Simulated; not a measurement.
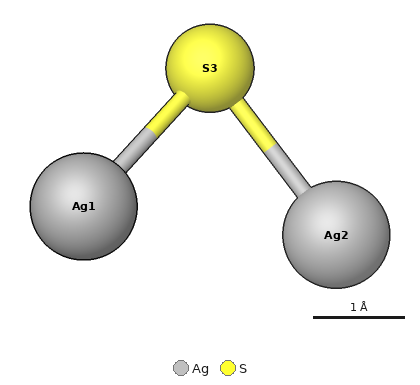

*The structure (ball-and-stick view, seen at a tilt; atoms are numbered from 1 in the order of the input). Sticks mark near contacts.*

Bond lengths as drawn: Ag–S 2.30 Å.

**Single-point calculation, with input and output: Ag$_{2}$S**

System: Ag$_{2}$S.
Method: RKS B2PLYP/STO-3G.

The geometry comes from this level: PBE-D4/def2-TZVP. Figures and captions count atoms from 1; the log counts them from 0 in places.

What the program printed:
```
Functional definition: B2PLYP
  name "B2PLYP"
  cite "Grimme, J. Chem. Phys. 124, 034108 (2006) doi:10.1063/1.2148954"
  cite "Becke, Phys. Rev. A 38, 3098 (1988) doi:10.1103/PhysRevA.38.3098"
  cite "Lee, Yang & Parr, Phys. Rev. B 37, 785 (1988) doi:10.1103/PhysRevB.37.785"
  parameter a = 0.53
  parameter c = 0.27
  exchange = (1 - a)*b88_x + a*exact_x
  correlation = (1 - c)*lyp_c + c*(mp2_os + mp2_ss)
these checks for a lower state are left out or cut short: starts
772 factors; integrals over basis functions are off by at most 9.5e-4 eV
mean field evaluation 1: about -290877.4169 eV, gradient 1.9e1 eV
mean field evaluation 2: about -290877.4335 eV, gradient 1.9e1 eV
mean field evaluation 4: about -290880.6585 eV, gradient 3.5e0 eV
mean field evaluation 8: about -290880.8098 eV, gradient 6.8e-1 eV
mean field evaluation 16: about -290880.8187 eV, gradient 1.0e-2 eV
mean field -290880.81873973 eV, -10689.6729225848 hartree, gradient 5.7e-6 eV, S^2 0.000000; 0 other end points of the search recorded, 0 dependent functions left out; unrestricted orbitals would lower it
33 core orbitals not correlated: weight in the atoms' cores, before any rotation towards them, 1.000 or more for the frozen orbitals, at most 0.000 for the correlated occupied ones
reference -290880.81885965 eV, -10689.6729269916 hartree; 22, 22 occupied and 8, 8 virtual orbitals, 772 factors
second order -5.65748593 eV of doubles, -0.00000000 eV of singles
the calculation of the forces begins
mean field evaluation 32: about -290880.8187 eV, gradient 5.7e-6 eV
Total energy: -290882.34638085 eV, -10689.7290623604 hartree
Atom 0 at     0.978903    -1.265147     0.067336 Å, force    -2.968633     4.183344    -0.024018 eV/Å
Atom 1 at    -1.338023     0.410431    -0.777555 Å, force     4.281112    -1.059609     2.619672 eV/Å
Atom 2 at     0.359120     0.854706     0.710219 Å, force    -1.312479    -3.123734    -2.595655 eV/Å
Dipole moment:    -0.114822    -0.273278    -0.227079 e Å
Checks for a lower state left out: starts
```

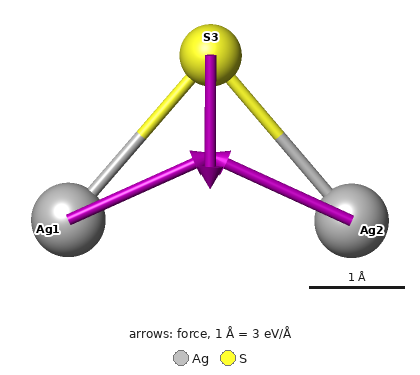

*Forces on the atoms as pink arrows (ball-and-stick view, seen at a tilt; atoms are numbered from 1 in the order of the input).*

The largest act on Ag1, Ag2 (5.13 eV/Å); S3 (4.27 eV/Å). The geometry is not a stationary point of this energy.

The run was set up as follows.

Input file:
```yaml
crystal:
  periodic: [false, false, false]
  atoms:
    - {symbol: Ag, position_ang: [0.978903, -1.265147, 0.067336]}
    - {symbol: Ag, position_ang: [-1.338023, 0.410431, -0.777555]}
    - {symbol: S, position_ang: [0.359120, 0.854706, 0.710219]}
basis:
  gaussian: {orbitals: STO-3G}
hamiltonian: {xc: {name: B2PLYP}}
scf: {omitted_lower_state_checks: [starts]}
output: {forces: true}
```

Launch command:
```bash
dft run in.yaml --threads 4 --pin off --events-out ev --progress --plain --max-ram 3916MiB
```

Results in brief:

| quantity | value |
| --- | --- |
| outcome | converged |
| total energy | −290882.3464 eV |
| mean-field energy | −290880.8189 eV |
| SCF solution under orbital rotations | stable within restricted orbitals |
| largest force (length of the vector) | 5.130 eV/Å |
| dipole moment | 1.79 D |
| hardware | 4 threads of Arm Neoverse V2, 23 GiB of memory available, shared host |
| wall time | 2.8 s (CPU time 10 s) |
| peak memory | 0.21 GiB |
